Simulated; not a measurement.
# BN: what the fields show

Input

```
crystal:
  lattice:
    - [1.26605, 0.7309543083, 3.2499]
    - [-1.26605, 0.7309543083, 3.2499]
    - [0.0, -1.4619086166, 3.2499]
  atoms:
    - { symbol: B, position: [3.84556e-05, 3.84556e-05, 3.84556e-05] }
    - { symbol: "N", position: [0.3323945444, 0.3323945444, 0.3323945444] }
basis:
  ecutwfc: 520.0
kpoints:
  mp_grid: { grid: [12, 12, 12] }
hamiltonian:
  xc: lda
  dispersion: d3bj
scf:
  occupations: { method: gaussian, width: 0.05 }
output:
  forces: true
  stress: true
  eigenvalues: true
  write_density: true
  write_potential: true
  elf: true
  volumetric_format: npy
```

Command:

```sh
dft run input.yaml --threads 1 --pin off --max-ram 2048MiB --backend cpu --events-out ev --progress --plain --runs-dir out
```

Below, planes, directions and counts refer to the conventional cell (a = 2.53 Å, b = 2.53 Å, c = 9.75 Å, α = 90.00°, β = 90.00°, γ = 120.00°).

Space group R3m; a structure from a database of computed crystals, not necessarily the ambient phase; computed pressure about −15 GPa in this cell.

All numbers below come from an electronic-structure code, DFT LDA+D3(BJ), scalar-relativistic, plane waves, PAW.

Core electrons are frozen (PAW), and the valence fields are smoothed inside the atomic spheres.

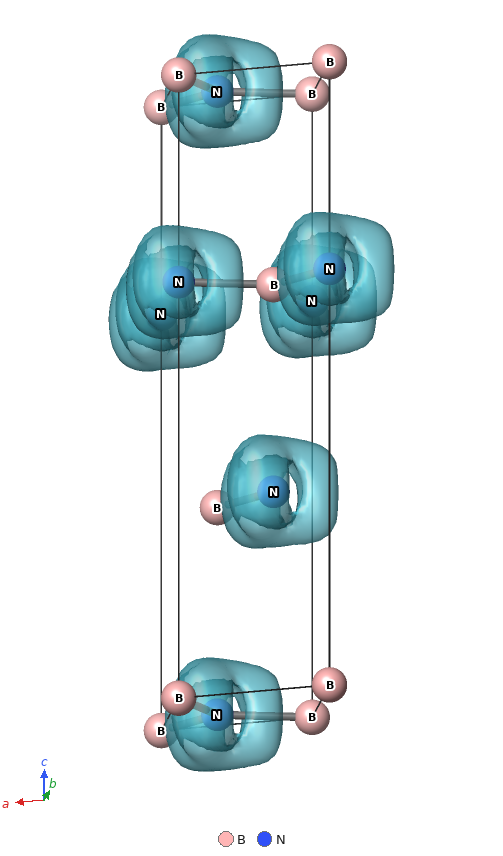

Figure 1. Isosurface of the ELF at 0.75 (cyan), seen at an oblique angle. Core shells and regions of very low density are left out. Sticks mark near contacts.

Describe the localisation domains.

At this value the surface marks out three regions on N in which the atom's valence shell and bonds are merged, counted in one cell of 6 atoms. Any copies at cell faces, edges or corners count once. Profiles from the grid: B–N (1.46 Å): the ELF peaks at about 0.95 between the atoms: a shared but strongly polarised pair.

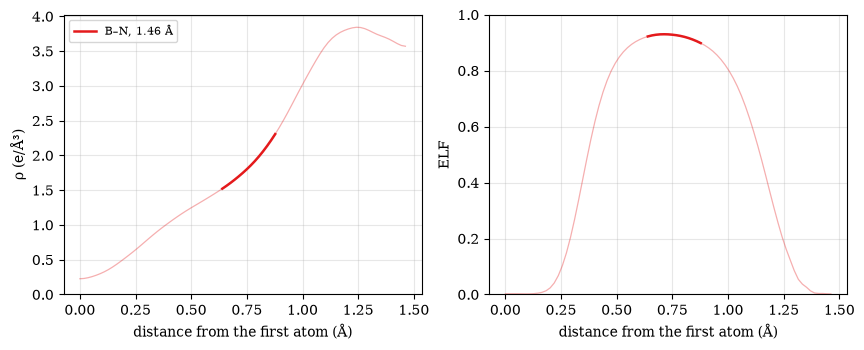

Figure 2. Valence electron density and ELF along straight lines between neighbouring atoms. Thin, pale parts lie inside the atomic spheres.

What can be read from the curves?

B–N (1.46 Å): ρ is about 1.7 e/Å³ halfway; the ELF peaks at about 0.95 between the atoms: a polar covalent bond.

Does the calculation give a band gap?

It is gapped, with a Kohn–Sham gap of 4.0 eV on the k-point mesh, an upper bound to the gap of this method.

Cost: the LDA+D3(BJ) single point behind this (2 atoms in its input) took 5.5 s (wall time) on one thread of AMD EPYC 7R43 (Zen 3), with a peak memory of 0.4 GiB. The host was shared, so the time is rough. The program was a development build.
